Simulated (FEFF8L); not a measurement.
# EXAFS of SmSb at the Sm L₃ edge at several temperatures

SmSb, cubic, space group Fm3̄m (No. 225); a = 6.268 Å. The EXAFS of the Sm atoms was computed with FEFF from the structure: scattering paths within 6.5 Å, amplitude factor 1. Left: the oscillations, weighted by k². Right: the size of their Fourier transform over k from 3 to 11 1/Å. The nearest neighbours are six Sb at 3.13 Å, 12 Sm at 4.43 Å and eight Sb at 5.43 Å.

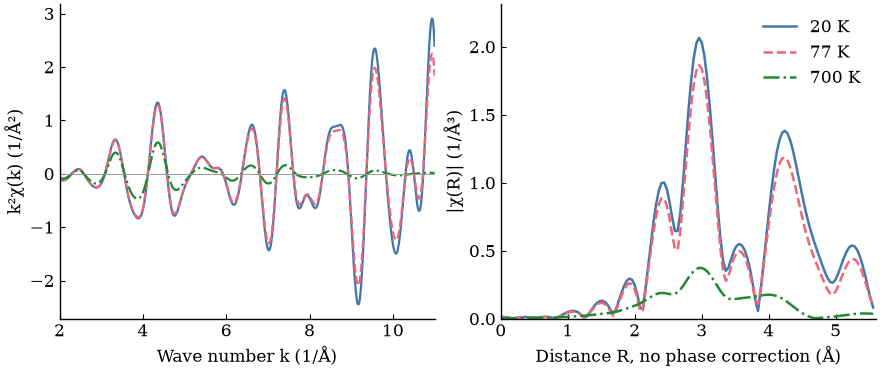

From 20 to 700 K the oscillations between 8 and 12 1/Å shrink to 3 % of their size, and the transform's peak at 2.96 Å, the highest at 20 K, to 18 %. The thermal motion of the atoms smears the distances, which damps the signal more the larger k is. Its size comes from a correlated Debye model with an assumed Debye temperature of 200 K, not from measured or computed vibrations. As all pairs share one Debye temperature, stiff bonds come out too soft and soft ones too stiff. One structure serves for all temperatures, so expansion and phase changes aren't included.

What the underlying runs cost (FEFF8L, SmSb, core hole full), all on 1 thread of Arm Neoverse N1, shared host:

| run | runs | wall time |
| --- | --- | --- |
| EXAFS paths | 1 | 20 s |
| EXAFS from stored paths | 2 | 0.12 to 0.14 s each |

Each time is that of one step. Some steps read the files of earlier runs, which need not all be listed here.
